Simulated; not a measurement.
## Geometry relaxation, with input and output: La2GdMg3Au3 (part 1 of 4)

La2GdMg3Au3 (18 atoms in the cell), computed with DFT PBE, scalar-relativistic, plane waves, PAW, spin-polarised.

The structure derives from an entry of the Crystallography Open Database. It belongs to a series of runs on one base structure; here: 2 Gd, 4 La on the 6 sites of Gd, cell and atoms relaxed. Figures and captions count atoms from 1; the log counts them from 0 in places.

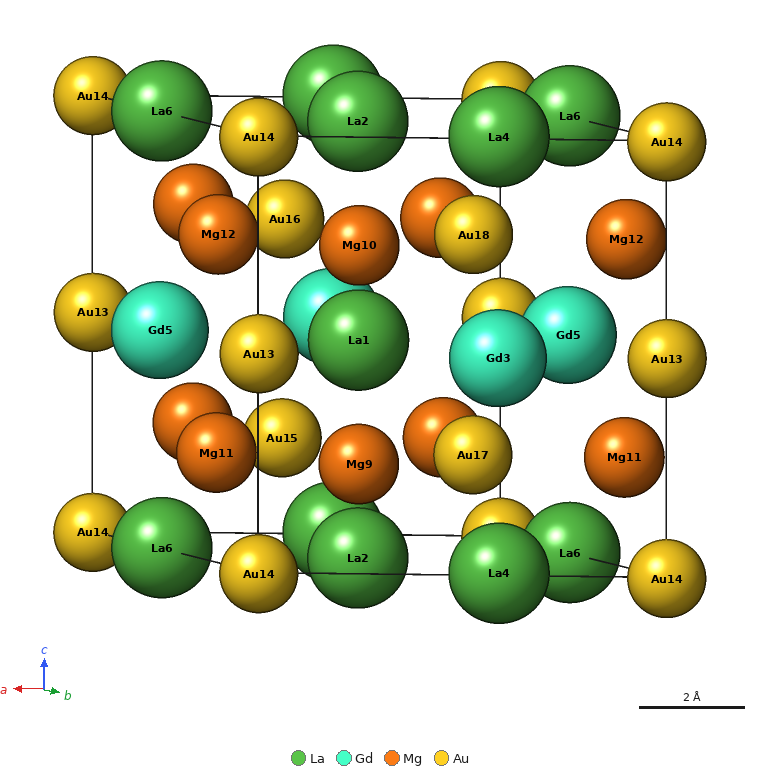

**Figure 1.** The structure as given in the input (spheres-only view of the cell of the calculation, seen at an oblique angle; atoms are numbered from 1 in the order of the input). An atom can appear more than once, as a periodic image.

### Input file
```yaml
crystal:
  lattice:
    - [-3.9238522609, -6.7963114713, 0.0]
    - [-3.9238522558, 6.7963114743, 0.0]
    - [0.0, 0.0, -8.4021170327]
  atoms:
    - { symbol: La, position: [0.5848250577, 0.5845187299, 0.4977216029] }
    - { symbol: La, position: [0.5891665668, 0.5908118612, -0.0006621231] }
    - { symbol: Gd, position: [0.4122626262, 0.0005439816, 0.4976053041], spin: 7.0 }
    - { symbol: La, position: [0.4090822587, -0.0005585082, 0.0050355019] }
    - { symbol: Gd, position: [0.0022500897, 0.4135153449, 0.4997336675], spin: 7.0 }
    - { symbol: La, position: [-0.0020613433, 0.4150812481, 0.001744729] }
    - { symbol: Mg, position: [0.2400890619, 0.2464937696, 0.2466920902] }
    - { symbol: Mg, position: [0.2469614821, 0.2477082619, 0.7498500564] }
    - { symbol: Mg, position: [0.7512945914, 0.9954109168, 0.2509390106] }
    - { symbol: Mg, position: [0.7516679995, 0.9997525564, 0.7522331624] }
    - { symbol: Mg, position: [0.0025178204, 0.7547941629, 0.2517735906] }
    - { symbol: Mg, position: [-0.003337772, 0.75274766, 0.7512424483] }
    - { symbol: Au, position: [-0.0036958168, -0.0023998583, 0.5010149231] }
    - { symbol: Au, position: [-0.0010622507, 0.0015782659, -0.0023777337] }
    - { symbol: Au, position: [0.6694557663, 0.3324241977, 0.2490830168] }
    - { symbol: Au, position: [0.6613745643, 0.3279076694, 0.7499424887] }
    - { symbol: Au, position: [0.3400805768, 0.6717317099, 0.2459697977] }
    - { symbol: Au, position: [0.3366269024, 0.6674468558, 0.7500716068] }
basis:
  ecutwfc: 420
kpoints:
  mp_grid: { grid: [3, 3, 4] }
hamiltonian:
  xc: pbe
scf:
  occupations: { method: gaussian, width: 0.05 }
  lower_state_search: "off"
output:
  forces: true
  stress: true
  eigenvalues: true
  populations: true
  hubbard: { sites: [{ species: Gd, l: f }] }
  write_density: true
  write_potential: true
  elf: true
  volumetric_format: npy
magnetization:
  spin_polarized: true
relax:
  adjacent_minimum: "off"
  f_tol: 0.03
  max_steps: 45
  cell: { stress_tol: 0.2 }
```

Command:
```bash
dft run input.yaml --threads 8 --pin off --max-ram 14336MiB --backend cpu --events-out ev --progress --plain --runs-dir out
```

### Log
```
La: projections on atomic orbitals take those of the free atom [Kr 4d10] 4f0 5s2 5p6 5d1 6s2, of charge +0.00 (hamiltonian.pseudopotentials.projection_atoms); the dataset's partial waves leave at most 1.9e-5 of an orbital's norm unspanned inside its sphere
Gd: projections on atomic orbitals take those of the free atom [Kr 4d10] 4f7 5s2 5p6 5d1 6s2, of charge +0.00 (hamiltonian.pseudopotentials.projection_atoms); the dataset's partial waves leave at most 2.5e-4 of an orbital's norm unspanned inside its sphere
Engine: dft, x86_64-unknown-linux-gnu
Pseudopotentials: kind: paw
Pseudopotential: La, paw, valence charge 11, recommended cutoff 420 eV (normal), La.paw
Pseudopotential: Gd, paw, valence charge 18, recommended cutoff 420 eV (normal), Gd.paw
Pseudopotential: Mg, paw, valence charge 10, recommended cutoff 420 eV (normal), Mg.paw
Pseudopotential: Au, paw, valence charge 19, recommended cutoff 420 eV (normal), Au.paw
Functional definition: PBE
  parameter kappa = 0.804
  parameter beta = 0.06672455060314922
  exchange = pbe_x(kappa = kappa, mu = beta*pi^2/3)
  correlation = pbe_c(beta = beta)
Crystal: 18 atoms, lattice volume = 448.131 Å³
Basis set: ecut = 420 eV, 8711 PW (Γ), exchange–correlation on 108×108×120 points (8 copies of the dense FFT grid, shifted against one another)
Bands: 161, of which v1, the nominal top of the filled ones, is band 127 counted from 1 (126 counted from 0)
Symmetry: 1 space group operations
Space group: P1 (ITA 1), of the structure as read, at distance tolerance 7.7e-5 Å
Magnetic group: BNS 1.1 (UNI 1), of the structure as read, at distance tolerance 7.7e-5 Å
k-points: 19 of 36 (time reversal used)
Non-local potential: La, projectors of the file, l = 0: 3, l = 1: 2, l = 2: 2, l = 3: 3
Non-local potential: Gd, projectors of the file, l = 0: 3, l = 1: 2, l = 2: 2, l = 3: 3
Non-local potential: Mg, projectors of the file, l = 0: 3, l = 1: 2, l = 2: 1
Non-local potential: Au, projectors of the file, l = 0: 3, l = 1: 2, l = 2: 2, l = 3: 1
PAW form: soft (Blöchl's): semilocal exchange-correlation on the pseudo side does not see the compensation charge
PAW one-centre angular grid: La, 590 points (default); XC on 64 Gauss nodes
PAW one-centre angular grid: Gd, 590 points (default); XC on 64 Gauss nodes
PAW one-centre angular grid: Mg, 110 points (default); XC on 64 Gauss nodes
PAW one-centre angular grid: Au, 590 points (default); XC on 64 Gauss nodes
Initial density: superposition of atomic densities (chi_scale 0.1, normalization cell, long waves kept (reshape's long-wave potential 0.04 eV rms))
Starting moments: Σ|m| = 14 μB on 2 of 18 sites
Initial wavefunctions: pseudopotential atomic-orbital guess
Functional: x = pbe(κ = 0.804, μ = 0.2195149727645171), c = pbe(β = 0.06672455060314922)
SCF iter   1: F=—  HF=-134270.103589 eV  |F-HF|=—  |Δ(HF+E_count)|=         —  Δρ=3.98e-1 (↑2.60e-1 ↓3.98e-1)  dr2=3.42e3  dr2_m=5.00e1  M=2.801 μB ∫|m|=4.404 μB  β_m=0.02  ethr=3.10e-3  ⟨swp⟩=6.7  Hψ=21453  notcnv=0
Mixer restart at iter 1: flushing history
preconditioner: auto → Kerker (q_TF=auto, 2.482 Å⁻¹)  [metal: Δε(μ)=0.001 eV  Ē_g=5.820 eV  σ=0.050 eV  W_gap=0.01  n_scr=120 (ndim 8)  ℏωp=20.3 eV  f_vac=0.000  D(μ)=89.41/eV (n_scr^D=1630)]
spin=Collinear: Kerker preconditioning applied to the charge; magnetization (m = ρ↑ − ρ↓) channel mixes plain (no charge-response kernel on spin).
SCF iter   2: F=—  HF=-134214.386396 eV  |F-HF|=—  |Δ(HF+E_count)|=    5.57e1  Δρ=3.43e-1 (↑1.86e-1 ↓3.43e-1)  dr2=2.11e3  dr2_m=4.72e1  M=2.656 μB ∫|m|=3.801 μB  β_m=0.02  ethr=3.10e-3  ⟨swp⟩=3.1  Hψ=11765  notcnv=0  defer=211
Mixer restart at iter 2: flushing history
SCF iter   3: F=—  HF=-134176.050713 eV  |F-HF|=—  |Δ(HF+E_count)|=    3.83e1  Δρ=3.14e-1 (↑1.59e-1 ↓3.14e-1)  dr2=1.62e3  dr2_m=4.27e1  M=1.840 μB ∫|m|=3.171 μB  β_m=0.03  ethr=3.10e-3  ⟨swp⟩=3.0  Hψ=10794  notcnv=0  defer=761
Mixer restart at iter 3: flushing history
SCF iter   4: F=—  HF=-134153.320049 eV  |F-HF|=—  |Δ(HF+E_count)|=    2.27e1  Δρ=1.47e-1 (↑1.33e-1 ↓1.47e-1)  dr2=4.03e2  dr2_m=3.82e1  M=14.734 μB ∫|m|=15.729 μB  β_m=0.11  ethr=3.10e-3  ⟨swp⟩=3.6  Hψ=11536  notcnv=0  defer=585
Mixer restart at iter 4: flushing history
SCF iter   5: F=—  HF=-134144.770447 eV  |F-HF|=—  |Δ(HF+E_count)|=    8.55e0  Δρ=1.20e-1 (↑1.16e-1 ↓1.20e-1)  dr2=2.84e2  dr2_m=2.69e1  M=14.394 μB ∫|m|=15.124 μB  β_m=0.31  ethr=3.10e-3  ⟨swp⟩=3.6  Hψ=8516  notcnv=0  defer=611
Mixer restart at iter 5: flushing history
SCF iter   6: F=—  HF=-134129.243510 eV  |F-HF|=—  |Δ(HF+E_count)|=    1.55e1  Δρ=8.32e-2 (↑8.18e-2 ↓8.32e-2)  dr2=1.37e2  dr2_m=1.31e1  M=14.176 μB ∫|m|=14.639 μB  β_m=0.53  ethr=3.10e-3  ⟨swp⟩=4.5  Hψ=16778  notcnv=0  defer=755
Mixer restart at iter 6: flushing history
SCF iter   7: F=—  HF=-134116.578430 eV  |F-HF|=—  |Δ(HF+E_count)|=    1.27e1  Δρ=5.49e-2 (↑4.64e-2 ↓5.49e-2)  dr2=5.08e1  dr2_m=5.01e0  M=14.295 μB ∫|m|=14.610 μB  β_m=0.31  ethr=3.10e-3  ⟨swp⟩=5.2  Hψ=10475  notcnv=0  defer=771
Mixer restart at iter 7: flushing history
SCF iter   8: F=—  HF=-134113.903449 eV  |F-HF|=—  |Δ(HF+E_count)|=    2.67e0  Δρ=4.61e-2 (↑3.56e-2 ↓4.61e-2)  dr2=3.89e1  dr2_m=2.65e0  M=13.858 μB ∫|m|=14.111 μB  β_m=0.03  ethr=3.10e-3  ⟨swp⟩=2.7  Hψ=8387  notcnv=0  defer=782
Mixer restart at iter 8: flushing history
SCF iter   9: F=—  HF=-134113.690952 eV  |F-HF|=—  |Δ(HF+E_count)|=   2.12e-1  Δρ=4.49e-2 (↑3.41e-2 ↓4.49e-2)  dr2=2.69e1  dr2_m=3.44e0  M=14.537 μB ∫|m|=14.811 μB  β_m=1.00  ethr=3.10e-3  ⟨swp⟩=1.5  Hψ=5798  notcnv=0  defer=784
SCF iter  10: F=—  HF=-134119.190123 eV  |F-HF|=—  |Δ(HF+E_count)|=    5.50e0  Δρ=2.72e-1 (↑1.66e-2 ↓2.72e-1)  dr2=4.88e2  dr2_m=7.23e1  M=8.092 μB ∫|m|=8.328 μB  β_m=0.30  ethr=3.10e-3  ⟨swp⟩=4.1  Hψ=10317  notcnv=0  defer=798
SCF iter  11: F=—  HF=-134113.028119 eV  |F-HF|=—  |Δ(HF+E_count)|=    6.16e0  Δρ=6.47e-2 (↑5.41e-2 ↓6.47e-2)  dr2=4.53e0  dr2_m=1.36e1  M=14.485 μB ∫|m|=14.672 μB  β_m=1.00  ethr=3.10e-3  ⟨swp⟩=4.9  Hψ=11736  notcnv=0  defer=868
SCF iter  12: F=—  HF=-134110.751290 eV  |F-HF|=—  |Δ(HF+E_count)|=    2.28e0  Δρ=1.60e-2 (↑8.73e-3 ↓1.60e-2)  dr2=2.37e0  dr2_m=1.50e-1  M=14.658 μB ∫|m|=14.904 μB  β_m=1.00  ethr=1.78e-3  ⟨swp⟩=4.5  Hψ=11758  notcnv=0  defer=815
SCF iter  13: F=—  HF=-134115.015432 eV  |F-HF|=—  |Δ(HF+E_count)|=    4.26e0  Δρ=2.58e-1 (↑7.96e-3 ↓2.58e-1)  dr2=4.02e2  dr2_m=6.81e1  M=8.649 μB ∫|m|=8.803 μB  β_m=0.30  ethr=9.32e-4  ⟨swp⟩=5.8  Hψ=18444  notcnv=0  defer=781
SCF iter  14: F=—  HF=-134113.931156 eV  |F-HF|=—  |Δ(HF+E_count)|=    1.08e0  Δρ=6.19e-2 (↑4.52e-2 ↓6.19e-2)  dr2=2.40e0  dr2_m=1.16e1  M=14.577 μB ∫|m|=14.788 μB  β_m=1.00  ethr=9.32e-4  ⟨swp⟩=6.3  Hψ=15023  notcnv=0  defer=790
SCF iter  15: F=—  HF=-134113.536628 eV  |F-HF|=—  |Δ(HF+E_count)|=   3.95e-1  Δρ=1.10e-2 (↑5.95e-3 ↓1.10e-2)  dr2=1.65e0  dr2_m=3.82e-2  M=14.653 μB ∫|m|=14.925 μB  β_m=0.30  ethr=9.32e-4  ⟨swp⟩=3.9  Hψ=11458  notcnv=0  defer=791
Mixer restart at iter 15: flushing history
spin-set hold released at iteration 15 (site moments' squared step at or under half its running peak, from the soft ceiling on): the magnetisation degrees of freedom join the quasi-Newton model from the next iteration; the mixer history was flushed
SCF iter  16: F=—  HF=-134114.559527 eV  |F-HF|=—  |Δ(HF+E_count)|=    1.02e0  Δρ=2.68e-3 (↑2.68e-3 ↓1.99e-3)  dr2=4.97e-2  dr2_m=1.53e-2  M=14.397 μB ∫|m|=14.635 μB  β_m=0.52  ethr=6.49e-4  ⟨swp⟩=5.3  Hψ=12611  notcnv=0  defer=766
SCF iter  17: F=—  HF=-134116.222702 eV  |F-HF|=—  |Δ(HF+E_count)|=    1.66e0  Δρ=1.27e-2 (↑6.53e-3 ↓1.27e-2)  dr2=2.04e0  dr2_m=4.25e-2  M=14.624 μB ∫|m|=14.906 μB  β_m=0.43  ethr=1.96e-5  ⟨swp⟩=8.2  Hψ=19101  notcnv=0  defer=879
SCF iter  18: F=—  HF=-134115.719787 eV  |F-HF|=—  |Δ(HF+E_count)|=   5.03e-1  Δρ=7.36e-3 (↑1.02e-3 ↓7.36e-3)  dr2=4.28e-1  dr2_m=4.40e-2  M=14.578 μB ∫|m|=14.853 μB  β_m=0.35  ethr=1.96e-5  ⟨swp⟩=7.7  Hψ=15464  notcnv=0  defer=855
SCF iter  19: F=—  HF=-134115.694000 eV  |F-HF|=—  |Δ(HF+E_count)|=   2.58e-2  Δρ=6.09e-3 (↑7.63e-4 ↓6.09e-3)  dr2=2.88e-1  dr2_m=3.16e-2  M=14.567 μB ∫|m|=14.841 μB  β_m=0.38  ethr=1.96e-5  ⟨swp⟩=5.3  Hψ=10381  notcnv=0  defer=867
SCF iter  20: F=—  HF=-134115.654563 eV  |F-HF|=—  |Δ(HF+E_count)|=   3.94e-2  Δρ=2.08e-3 (↑6.26e-4 ↓2.08e-3)  dr2=4.72e-2  dr2_m=2.69e-3  M=14.528 μB ∫|m|=14.799 μB  β_m=0.46  ethr=1.96e-5  ⟨swp⟩=7.2  Hψ=14402  notcnv=0  defer=850
SCF iter  21: F=—  HF=-134115.650042 eV  |F-HF|=—  |Δ(HF+E_count)|=   4.52e-3  Δρ=1.95e-3 (↑3.46e-4 ↓1.95e-3)  dr2=1.80e-2  dr2_m=5.07e-3  M=14.444 μB ∫|m|=14.710 μB  β_m=0.73  ethr=1.86e-5  ⟨swp⟩=4.9  Hψ=13066  notcnv=0  defer=872
SCF iter  22: F=—  HF=-134115.651476 eV  |F-HF|=—  |Δ(HF+E_count)|=   1.43e-3  Δρ=1.49e-3 (↑1.91e-4 ↓1.49e-3)  dr2=1.60e-2  dr2_m=1.97e-3  M=14.451 μB ∫|m|=14.720 μB  β_m=0.62  ethr=7.08e-6  ⟨swp⟩=3.8  Hψ=10005  notcnv=0  defer=846
SCF iter  23: F=—  HF=-134115.651828 eV  |F-HF|=—  |Δ(HF+E_count)|=   3.51e-4  Δρ=1.66e-3 (↑1.12e-4 ↓1.66e-3)  dr2=1.64e-2  dr2_m=3.04e-3  M=14.472 μB ∫|m|=14.745 μB  β_m=0.81  ethr=6.30e-6  ⟨swp⟩=4.2  Hψ=10167  notcnv=0  defer=869
SCF iter  24: F=—  HF=-134115.650577 eV  |F-HF|=—  |Δ(HF+E_count)|=   1.25e-3  Δρ=4.80e-4 (↑1.28e-4 ↓4.80e-4)  dr2=2.14e-3  dr2_m=1.39e-4  M=14.442 μB ∫|m|=14.714 μB  β_m=0.64  ethr=6.30e-6  ⟨swp⟩=3.9  Hψ=10036  notcnv=0  defer=824
SCF iter  25: F=—  HF=-134115.650365 eV  |F-HF|=—  |Δ(HF+E_count)|=   2.12e-4  Δρ=3.10e-4 (↑5.77e-5 ↓3.10e-4)  dr2=7.05e-4  dr2_m=9.01e-5  M=14.445 μB ∫|m|=14.717 μB  β_m=0.55  ethr=8.43e-7  ⟨swp⟩=2.9  Hψ=6690  notcnv=0  defer=860
SCF iter  26: F=—  HF=-134115.650302 eV  |F-HF|=—  |Δ(HF+E_count)|=   6.30e-5  Δρ=1.64e-4 (↑2.13e-5 ↓1.64e-4)  dr2=1.60e-4  dr2_m=3.26e-5  M=14.448 μB ∫|m|=14.721 μB  β_m=0.69  ethr=2.78e-7  ⟨swp⟩=1.9  Hψ=5907  notcnv=0  defer=807
SCF iter  27: F=—  HF=-134115.650293 eV  |F-HF|=—  |Δ(HF+E_count)|=   8.44e-6  Δρ=6.78e-5 (↑6.85e-6 ↓6.78e-5)  dr2=3.40e-5  dr2_m=4.38e-6  M=14.448 μB ∫|m|=14.721 μB  β_m=0.48  ethr=6.29e-8  ⟨swp⟩=2.1  Hψ=6677  notcnv=0  defer=800
SCF iter  28: F=—  HF=-134115.650575 eV  |F-HF|=—  |Δ(HF+E_count)|=   2.82e-4  Δρ=5.12e-6 (↑3.53e-6 ↓5.12e-6)  dr2=2.56e-7  dr2_m=2.38e-8  M=14.449 μB ∫|m|=14.723 μB  β_m=0.74  ethr=1.34e-8  ⟨swp⟩=2.4  Hψ=7148  notcnv=0  defer=799
iter 29 did not close the SCF: its close was put off until two iterations running show no level that it waits for move by more than its bar (scf_convergence_deferred on its scf_iter line)
SCF iter  29: F=-134115.650575 eV  HF=-134115.650575 eV  |F-HF|=2.31e-8  |Δ(HF+E_count)|=   8.37e-8  Δρ=2.26e-6 (↑1.35e-6 ↓2.26e-6)  dr2=4.41e-8  dr2_m=8.96e-9  M=14.448 μB ∫|m|=14.722 μB  β_m=0.87  ethr=3.94e-11  ⟨swp⟩=22.6  Hψ=64518  notcnv=0
iter 30 did not close the SCF: its close was put off until two iterations running show no level that it waits for move by more than its bar (scf_convergence_deferred on its scf_iter line)
SCF iter  30: F=-134115.650575 eV  HF=-134115.650575 eV  |F-HF|=4.66e-9  |Δ(HF+E_count)|=   1.16e-8  Δρ=8.88e-7 (↑5.48e-7 ↓8.88e-7)  dr2=8.68e-9  dr2_m=1.04e-9  M=14.448 μB ∫|m|=14.722 μB  β_m=0.90  ethr=1.74e-11  ⟨swp⟩=6.9  Hψ=38052  notcnv=0
SCF iter  31: F=-134115.650575 eV  HF=-134115.650575 eV  |F-HF|=1.57e-9  |Δ(HF+E_count)|=   2.01e-9  Δρ=3.56e-7 (↑2.64e-7 ↓3.56e-7)  dr2=1.71e-9  dr2_m=1.10e-10  M=14.448 μB ∫|m|=14.722 μB  ethr=3.42e-12  ⟨swp⟩=6.1  Hψ=36270  notcnv=0
SCF 1 converged in 31 iterations: F = -134115.650575 eV  dr2 = 1.71e-9
  greatest PAW one-centre occupation: 1.000 electrons in one spin orbital (limit 2), on the Au atom at site 13 (counted from 0), in its partial waves of l = 0
relax step   1: F+E_penalty+E_count = -134115.65057538 eV  Δ(F+E_penalty+E_count) = +0.000e0 eV  max|allowed force component| = 4.433e-1 eV/Å  Δτ_max = 0.0000 Å  P = +0.153 GPa  Ω = 448.131 Å³  (31 SCF iters, accepted)
Crystal: 18 atoms, lattice volume = 450.292 Å³
Basis set: ecut = 420 eV, 8817 PW (Γ), exchange–correlation on 108×108×120 points (8 copies of the dense FFT grid, shifted against one another)
Initial density: handed on by an earlier stage of this run
Starting moments: Σ|m| = 14 μB on 2 of 18 sites; this step starts from the density that it was given
Initial wavefunctions: those handed on with the density
iter 1 solved again at ethr=9.17e-4 eV; its pass at ethr=3.10e-3 eV (dr2=2.33e0 eV) is discarded
```

Timing: the PBE cell relaxation behind this (18 atoms in its input) needed 6.1 min on 8 threads of Intel Xeon Platinum 8488C (Sapphire Rapids), with a peak memory of 4.1 GiB. The host was shared with other jobs. The program was a development build.
